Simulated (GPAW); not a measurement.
# Cost against accuracy in the optics of VO2

Aim: to see which settings the spectrum of VO2 depends on, and what each costs. The cell comes from an older database entry, whose edges can differ from later determinations, mostly by under a per cent.

Program: GPAW 26.7.0. Level of theory: DFT, PBE, plane-wave PAW (GPAW data sets), scalar-relativistic, RPA, optical limit. Results are calculated unless marked as measured.

### Step 1. Starting point

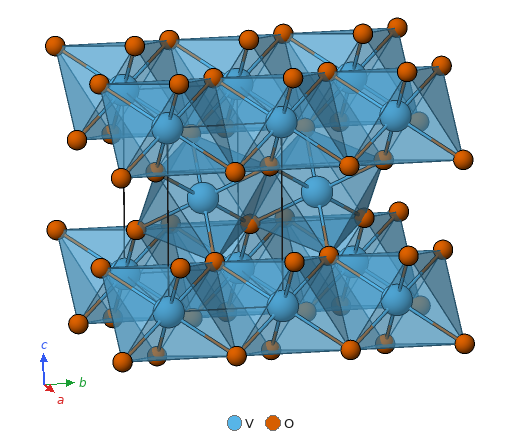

The starting structure, seen slightly off an axis (vanadium blue, oxygen orange). 1×2×1 cells are drawn. Some periodic images of atoms are drawn too.

### Step 2. Ground state

The self-consistent density comes first; it also tells whether there is a gap, which decides the occupations and the need for a Drude term.

This step: DFT, PBE, plane-wave PAW (GPAW data sets), scalar-relativistic, ground state (GPAW 26.7.0).

gs.py

```python
from ase import Atoms
from ase.dft.bandgap import bandgap
from gpaw import GPAW, PW, FermiDirac

atoms = Atoms(['V', 'V', 'O', 'O', 'O', 'O'],
              cell=[[4.506000000000, 0.000000000000, 0.000000000000],
                    [0.000000000000, 2.899000000000, 0.000000000000],
                    [-0.144218051600, 0.000000000000, 4.614747030300]],
              scaled_positions=[[0.500000000000, 0.500000000000, 0.500000000000],
                                [0.000000000000, 0.000000000000, 0.000000000000],
                                [0.274000000000, 0.000000000000, 0.296000000000],
                                [0.726000000000, 0.000000000000, 0.704000000000],
                                [0.239000000000, 0.500000000000, 0.794000000000],
                                [0.761000000000, 0.500000000000, 0.206000000000]],
              pbc=[True, True, True])
atoms.set_initial_magnetic_moments([2.0, 2.0, 0.0, 0.0, 0.0, 0.0])
atoms.calc = GPAW(mode=PW(400), xc='PBE', kpts={'size': (5, 8, 5), 'gamma': True},
                  occupations=FermiDirac(0.05), maxiter=150, txt='gs.txt')
print('energy (eV)', atoms.get_potential_energy())
print('Fermi level (eV)', atoms.calc.get_fermi_level())
print('valence electrons', atoms.calc.get_number_of_electrons())
print('gap (eV)', bandgap(atoms.calc, output=None)[0])
print('direct gap (eV)', bandgap(atoms.calc, direct=True, output=None)[0])
print('moments', atoms.get_magnetic_moments().round(3).tolist())
atoms.calc.write('gs.gpw')
```

Started as:

```bash
$ OMP_NUM_THREADS=1 python gs.py
```

Numbers of over 12 decimals in the logs are rounded to 6 here.

The program printed:

```text
__  _  _
 | _ |_)|_||  |
 |__||  | ||/\| - 26.7.0

Versions:
  Python: 3.12.14
  ASE:    3.29.0
  Numpy:  2.5.5
  Scipy:  1.18.1
  Libxc:  7.0.0

Input parameters:
  mode=PW(ecut=400.0),
  kpts=MonkhorstPack(size=(5, 8, 5), gamma=True),
  maxiter=150,
  occupations=Occupations(name='fermi-dirac', width=0.05, fixmagmom=False),
  xc=XC(name='PBE')

Diagonalizing LCAO Hamiltonian
Converting LCAO to pw mode

          O

[...]
|         34 |        13.809 |     0.000 |        14.109 |     0.000 |
|        ... |               |           |               |           |
|         36 |        16.929 |     0.000 |        17.221 |     0.000 |

No gap
No difference between direct/indirect transitions

--- standard output ---
energy (eV) -43.799954
Fermi level (eV) 6.652965
valence electrons 50.0
gap (eV) 0.0
direct gap (eV) 0.0
moments [0.967, 1.076, -0.037, -0.037, -0.042, -0.042]
[key lines of the parts left out:]
Converged in 14 steps
Free energy:     -43.811397
dipole moment: (-10.726192, -23.548440, -11.348266)  # |e|*Ang
```

The job ended after 2.5 min (1 thread of Arm Neoverse V1, shared host; peak memory 0.25 GiB).

Read-outs, printed or worked out from the files:

```
energy       : -43.80 eV
Fermi energy : 6.653 eV
electrons    : 50
site moments : 0.967, 1.076, -0.037, -0.037, -0.042, -0.042 μB
```

There are states at the Fermi level within the smearing, so the occupations stay smeared and the carriers get a Drude term.

### Step 3. Bands for the response

At the fixed density, many empty bands are solved on the mesh of the response, since the spectrum sums over them.

This step: DFT, PBE, plane-wave PAW (GPAW data sets), scalar-relativistic, bands at fixed density (GPAW 26.7.0).

nscf.py

```python
from ase.dft.bandgap import bandgap
from gpaw import GPAW, FermiDirac

calc = GPAW('gs.gpw').fixed_density(kpts={'size': (8, 12, 8), 'gamma': True}, nbands=53, convergence={'bands': 47},
                                    occupations=FermiDirac(0.05), txt='nscf.txt')
print('gap (eV)', bandgap(calc, output=None)[0])
print('direct gap (eV)', bandgap(calc, direct=True, output=None)[0])
print('top band over the Fermi level (eV)', min(calc.get_eigenvalues(kpt=k)[46] for k in range(len(calc.get_ibz_k_points()))) - calc.get_fermi_level())
calc.write('full.gpw', mode='all')
```

Started as:

```bash
$ OMP_NUM_THREADS=1 python nscf.py
```

The program printed:

```text
Diagonalizing LCAO Hamiltonian
Converting LCAO to pw mode
convergence criteria:
- Maximum integral of absolute [eigenst]ate change: 4e-08 eV^2 / valence electron
maximum number of iterations: 150

SCF iterations
|iter     |      energy | eigst |  dens |  magmom |
|iter:   1||             | +2.20 |       |  +1.9907|
|iter:   2||             | +1.20 |       |  +1.9907|
|iter:   3||             | +0.18 |       |  +1.9907|
[...]
|iter:   9||             | -6.14 |       |  +1.9907|
|iter:  10||             | -7.09 |       |  +1.9907|
|iter:  11||             | -7.79c|       |  +1.9907|
SCF steps: 11
  __  _  _
 | _ |_)|_||  |
 |__||  | ||/\| - 26.7.0

Versions:
  Python: 3.12.14
  ASE:    3.29.0
  Numpy:  2.5.5
  Scipy:  1.18.1
  Libxc:  7.0.0

Input parameters:
  mode=PW(ecut=400.0),
  convergence={'bands': 47},
  gpts=array([21, 14, 24]),
  kpts=MonkhorstPack(size=(8, 12, 8), gamma=True),
  maxiter=150,
  nbands=53,
  occupations=Occupations(name='fermi-dirac', width=0.05, fixmagmom=False),
  parallel={},
  xc=XC(name='PBE')

--- standard output ---
gap (eV) 0.0
direct gap (eV) 0.0
top band over the Fermi level (eV) 19.178658
```

The job ended after 9.3 min (1 thread; peak memory 0.71 GiB).

### Step 4. Dielectric function, RPA

Local fields let the induced charge screen the field inside the cell, which as a rule lowers ε, most along directions where the density is uneven.

This step: DFT, PBE, plane-wave PAW (GPAW data sets), scalar-relativistic, RPA, optical limit (GPAW 26.7.0).

df.py

```python
from gpaw.response.df import DielectricFunction

df = DielectricFunction('full.gpw', frequencies={'type': 'nonlinear', 'domega0': 0.03, 'omega2': 8},
                        ecut=50,
                        eta=0.1,
                        nbands=47,
                        rate=0.05,
                        txt='df.txt')
for direction in ['x', 'y', 'z']:
    df.get_dielectric_function(xc='RPA', direction=direction, filename=f'df_{direction}.csv')
```

Started as:

```bash
$ OMP_NUM_THREADS=1 python df.py
```

The program printed:

```text
Using integrator: PointIntegrator
NonLinearFrequencyDescriptor(from 0.000 to 89.957 eV, 531 points)
Nonperiodic BCs:  [False False False]
Using integrator: PointIntegrator
NonLinearFrequencyDescriptor(from 0.000 to 89.957 eV, 531 points)
Nonperiodic BCs:  [False False False]
Using integrator: PointIntegrator

Calculating chi0 body with:
    Ground state adapter containing:
    Number of spins: 2
    Number of kpoints: 768
    Number of irreducible kpoints: 238
    Number of completely occupied states: 24
    Number of partially occupied states: 29

[...]
Integral kind: spectral function wings

Calculating drude chi0 with:
    Number of frequency points:531
    Plasma frequency decay rate: 0.05 eV

    Ground state adapter containing:
    Number of spins: 2
    Number of kpoints: 768
    Number of irreducible kpoints: 238
    Number of completely occupied states: 24
    Number of partially occupied states: 29

Symmetries of q_c:
    Direct symmetries (Uq -> q): 4
    Indirect symmetries (TUq -> q): 0
In total 4 allowed symmetries.

238 groups of equivalent kpoints. 69.010417% reduction.

Integral kind: intraband
Plasma frequency:
[[2.69-0.j 0.  +0.j 0.5 -0.j]
 [0.  +0.j 1.92-0.j 0.  +0.j]
 [0.5 -0.j 0.  +0.j 2.56-0.j]]
```

Elapsed: 2.2 min, on 1 thread; peak memory 0.34 GiB.

The Im ε has structure finer than the step of the table below, so its rows give means over 1 eV, whole bins alone (the curve runs from 0.305 to 15.0 eV). Peaks (eV: height): E ∥ x 3.1: 9.00; E ∥ y 3.1: 6.50, 6.8: 7.56; E ∥ z 3.1: 10.2.

Sum at mesh points, not converged in k. Im ε against photon energy; means over each step:

```
photon energy (eV)  E ∥ x  E ∥ y  E ∥ z
                 1   8.36   8.51   8.56
                 2   2.92   2.37   3.02
                 3   7.90   5.67   8.21
                 4   7.77   5.34   8.34
                 5   5.99   4.53   6.36
                 6   4.74   5.35   5.10
                 7   4.15   6.72   4.33
                 8   2.91   4.25   3.00
                 9   1.69   1.76   1.74
                10  0.972  0.764   1.00
                11  0.854  0.693  0.968
                12   1.04  0.587   1.03
                13   1.19  0.975   1.10
                14   1.26   1.08   1.18
```

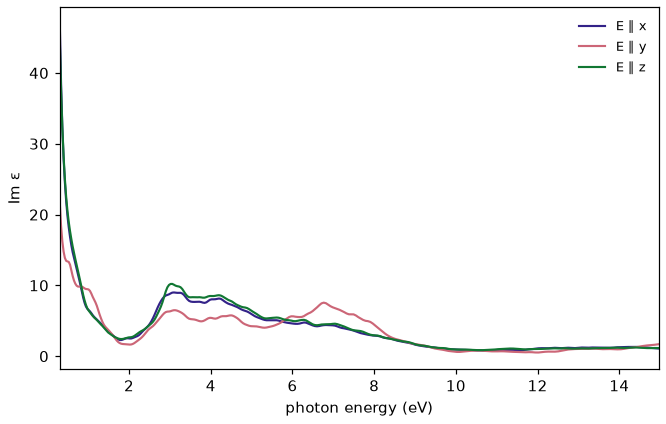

Im ε against photon energy.

### Step 5. Fewer bands

Transitions reach only as high as the empty bands summed, and the bands left out also lower the static response.

df.py, as its differences from that of step 4:

```diff
@@ -5,6 +5,6 @@
                         eta=0.1,
-                        nbands=47,
+                        nbands=32,
                         rate=0.05,
                         txt='df.txt')
-for direction in ['x', 'y', 'z']:
+for direction in ['x']:
     df.get_dielectric_function(xc='RPA', direction=direction, filename=f'df_{direction}.csv')
```

Started as:

```bash
$ OMP_NUM_THREADS=1 python df.py
```

The program printed:

```text
Using integrator: PointIntegrator
NonLinearFrequencyDescriptor(from 0.000 to 70.275 eV, 506 points)
Nonperiodic BCs:  [False False False]
Using integrator: PointIntegrator
NonLinearFrequencyDescriptor(from 0.000 to 70.275 eV, 506 points)
Nonperiodic BCs:  [False False False]
Using integrator: PointIntegrator

Calculating chi0 body with:
    Ground state adapter containing:
    Number of spins: 2
    Number of kpoints: 768
    Number of irreducible kpoints: 238
    Number of completely occupied states: 24
    Number of partially occupied states: 29

[...]
Integral kind: spectral function wings

Calculating drude chi0 with:
    Number of frequency points:506
    Plasma frequency decay rate: 0.05 eV

    Ground state adapter containing:
    Number of spins: 2
    Number of kpoints: 768
    Number of irreducible kpoints: 238
    Number of completely occupied states: 24
    Number of partially occupied states: 29

Symmetries of q_c:
    Direct symmetries (Uq -> q): 4
    Indirect symmetries (TUq -> q): 0
In total 4 allowed symmetries.

238 groups of equivalent kpoints. 69.010417% reduction.

Integral kind: intraband
Plasma frequency:
[[2.69-0.j 0.  +0.j 0.5 -0.j]
 [0.  +0.j 1.92-0.j 0.  +0.j]
 [0.5 -0.j 0.  +0.j 2.56-0.j]]
```

Elapsed: 69 s, on 1 thread; peak memory 0.34 GiB.

The runs together. Table of Im ε by photon energy; read off at these points:

```
photon energy (eV)  base run  fewer bands
                 1      6.58         6.53
                 2      2.51         2.48
                 3      8.81         8.64
                 4      8.00         7.11
                 5      5.94         5.44
                 6      4.62         4.26
                 7      4.35         3.08
                 8      2.90         1.19
                 9      1.64            -
                10     0.934            -
                11     0.864            -
                12      1.10            -
                13      1.18            -
                14      1.27            -
```

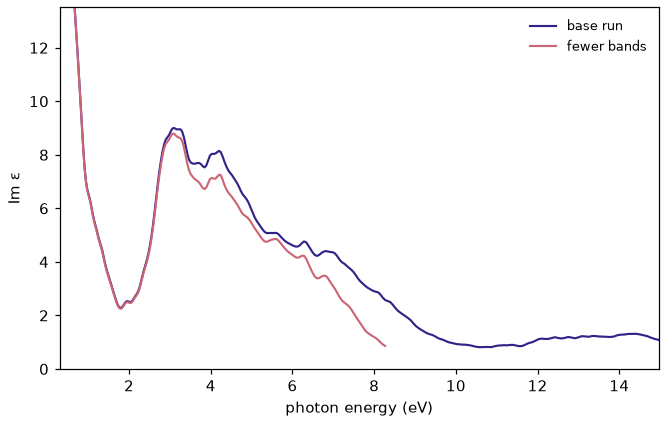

Im ε against photon energy.

### Step 6. Coarser mesh, 6×8×6

The spectrum is a sum over the zone, so the mesh is the first thing to converge.

This step: DFT, PBE, plane-wave PAW (GPAW data sets), scalar-relativistic, bands at fixed density (GPAW 26.7.0).

nscf.py, as its differences from that of step 3:

```diff
@@ -3,3 +3,3 @@
 
-calc = GPAW('gs.gpw').fixed_density(kpts={'size': (8, 12, 8), 'gamma': True}, nbands=53, convergence={'bands': 47},
+calc = GPAW('gs.gpw').fixed_density(kpts={'size': (6, 8, 6), 'gamma': True}, nbands=53, convergence={'bands': 47},
                                     occupations=FermiDirac(0.05), txt='nscf.txt')
```

Started as:

```bash
$ OMP_NUM_THREADS=1 python nscf.py
```

The program printed:

```text
Diagonalizing LCAO Hamiltonian
Converting LCAO to pw mode
convergence criteria:
- Maximum integral of absolute [eigenst]ate change: 4e-08 eV^2 / valence electron
maximum number of iterations: 150

SCF iterations
|iter     |      energy | eigst |  dens |  magmom |
|iter:   1||             | +2.20 |       |  +1.9907|
|iter:   2||             | +1.20 |       |  +1.9907|
|iter:   3||             | +0.18 |       |  +1.9907|
[...]
|iter:   9||             | -6.15 |       |  +1.9907|
|iter:  10||             | -7.15 |       |  +1.9907|
|iter:  11||             | -7.84c|       |  +1.9907|
SCF steps: 11
  __  _  _
 | _ |_)|_||  |
 |__||  | ||/\| - 26.7.0

Versions:
  Python: 3.12.14
  ASE:    3.29.0
  Numpy:  2.5.5
  Scipy:  1.18.1
  Libxc:  7.0.0

Input parameters:
  mode=PW(ecut=400.0),
  convergence={'bands': 47},
  gpts=array([21, 14, 24]),
  kpts=MonkhorstPack(size=(6, 8, 6), gamma=True),
  maxiter=150,
  nbands=53,
  occupations=Occupations(name='fermi-dirac', width=0.05, fixmagmom=False),
  parallel={},
  xc=XC(name='PBE')

--- standard output ---
gap (eV) 0.0
direct gap (eV) 0.0
top band over the Fermi level (eV) 19.171014
```

Run time: 3.9 min. Hardware: 1 thread; peak memory 0.39 GiB.

### Step 7. Dielectric function on the coarser mesh, 6×8×6

This step: DFT, PBE, plane-wave PAW (GPAW data sets), scalar-relativistic, RPA, optical limit (GPAW 26.7.0).

df.py, as its differences from that of step 5:

```diff
@@ -5,3 +5,3 @@
                         eta=0.1,
-                        nbands=32,
+                        nbands=47,
                         rate=0.05,
```

Started as:

```bash
$ OMP_NUM_THREADS=1 python df.py
```

The program printed:

```text
Using integrator: PointIntegrator
NonLinearFrequencyDescriptor(from 0.000 to 89.957 eV, 531 points)
Nonperiodic BCs:  [False False False]
Using integrator: PointIntegrator
NonLinearFrequencyDescriptor(from 0.000 to 89.957 eV, 531 points)
Nonperiodic BCs:  [False False False]
Using integrator: PointIntegrator

Calculating chi0 body with:
    Ground state adapter containing:
    Number of spins: 2
    Number of kpoints: 288
    Number of irreducible kpoints: 100
    Number of completely occupied states: 24
    Number of partially occupied states: 29

[...]
Integral kind: spectral function wings

Calculating drude chi0 with:
    Number of frequency points:531
    Plasma frequency decay rate: 0.05 eV

    Ground state adapter containing:
    Number of spins: 2
    Number of kpoints: 288
    Number of irreducible kpoints: 100
    Number of completely occupied states: 24
    Number of partially occupied states: 29

Symmetries of q_c:
    Direct symmetries (Uq -> q): 4
    Indirect symmetries (TUq -> q): 0
In total 4 allowed symmetries.

100 groups of equivalent kpoints. 65.277778% reduction.

Integral kind: intraband
Plasma frequency:
[[3.42+0.j 0.  +0.j 1.19-0.j]
 [0.  +0.j 1.71+0.j 0.  +0.j]
 [1.19-0.j 0.  +0.j 3.46-0.j]]
```

Elapsed: 55 s, on 1 thread; peak memory 0.3 GiB.

The sum runs over mesh points 0.27 Å⁻¹ apart with no interpolation, so peaks are partly noise of the mesh, and the Drude plasma energy, a sum over the Fermi surface, isn't converged.

The runs together. Table of Im ε by photon energy; read off at these points:

```
photon energy (eV)  base run  dielectric function on the coarser mesh, 6×8×6
               1.0      6.58                                            7.95
               2.0      2.51                                            2.54
               3.0      8.81                                            8.40
               3.4      8.24                                            8.99
               4.0      8.00                                            7.53
               5.0      5.94                                            5.85
               6.0      4.62                                            4.78
               7.0      4.35                                            4.36
               8.0      2.90                                            2.98
               9.0      1.64                                            1.66
              10.0     0.934                                            1.03
              11.0     0.864                                           0.774
              12.0      1.10                                            1.04
              13.0      1.18                                            1.10
              14.0      1.27                                            1.26
```

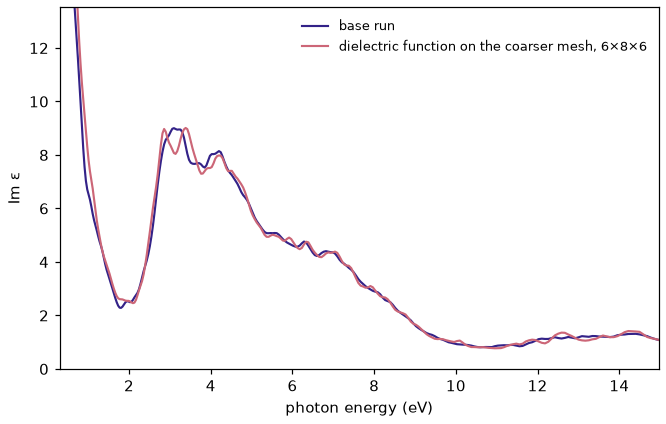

Im ε against photon energy.

### Step 8. Summary of results

In words: The carriers' damping of 0.05 eV is typed, not computed; it shapes the response at the lowest energies. The magnetic state comes from one start and need not be the lowest. In this version of GPAW the matrix elements of the optical limit are incomplete, which can lower ε − 1 by up to a tenth where first-row anions or d states rule, and shift it by more in d metals. GPAW's carrier term has the form −ωp²/(ω + i·rate)², which damps like twice the rate and fails at low energy, so the curves leave the lowest energies out. In the base run the sum runs over mesh points 0.18 Å⁻¹ apart with no interpolation, so peaks are partly noise of the mesh, and the Drude plasma energy, a sum over the Fermi surface, isn't converged.

[Machine, clock and banner lines and Python warnings are left out of the logs.]

[Logs are printed without paths, hosts, clocks, repeated set-up lines and the standing remarks that a program may print on its own settings, such as how far it seeks lower states.]

[Hosts, paths, dates, database ids (printed as entryN), source tags and the programs' standing remarks are cut or masked in the printed files.]
